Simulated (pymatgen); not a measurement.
# Cs₂MnCl₆ seen with X-rays and with neutrons

Cs₂MnCl₆ in the cubic space group Fm3̄m, with a = 10.273 Å (computed by DFT). The two patterns below are simulations from the same structure, for Mo Kα₁ radiation (0.7093 Å) and neutrons of 2.52 Å (without magnetic scattering). The axis Q = 4π sin θ/λ doesn’t depend on the wavelength, so lines of the same planes stand at the same place.

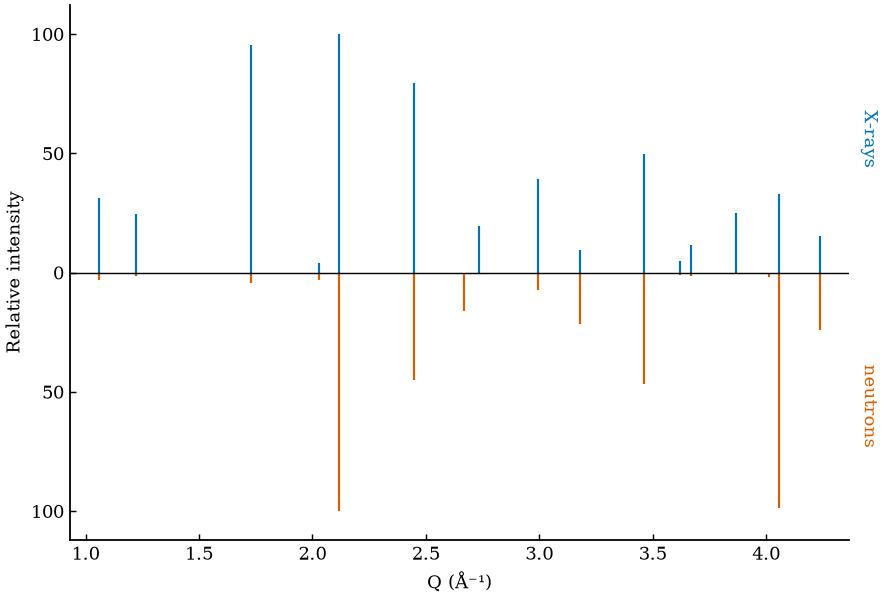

(222), at d = 2.966 Å, is the strongest line with both in the range shown. (622) goes from 33 % with X-rays to 99 % with neutrons. (220) goes from 96 % with X-rays to 4 % with neutrons. X-rays scatter from electrons, so Cs with 55 of them outweighs Cl with 17, and the atoms' scattering falls off towards high Q. Neutrons scatter from nuclei, without such a fall-off, and with scattering lengths that have nothing to do with the number of electrons: 5.4 fm for Cs, −3.7 fm for Mn and 9.6 fm for Cl. The negative sign of Mn means a phase opposite to that of the other nuclei. The X-ray pattern was computed with B factors of 0.9 to 1.4 Å², the neutron pattern with the atoms at rest. Both patterns are scaled to their strongest line in the range shown; lines under about 0.5 % are missing. The structure is taken as given: this run doesn't tell whether it is the form that the compound takes at room conditions.

Wall times of the underlying runs (pymatgen, Cs2MnCl6), all on 1 thread of Intel Xeon Platinum 8488C (Sapphire Rapids), shared host:

| run | wall time |
| --- | --- |
| X-ray powder pattern | 1.6 s |
| neutron powder pattern | 1.7 s |
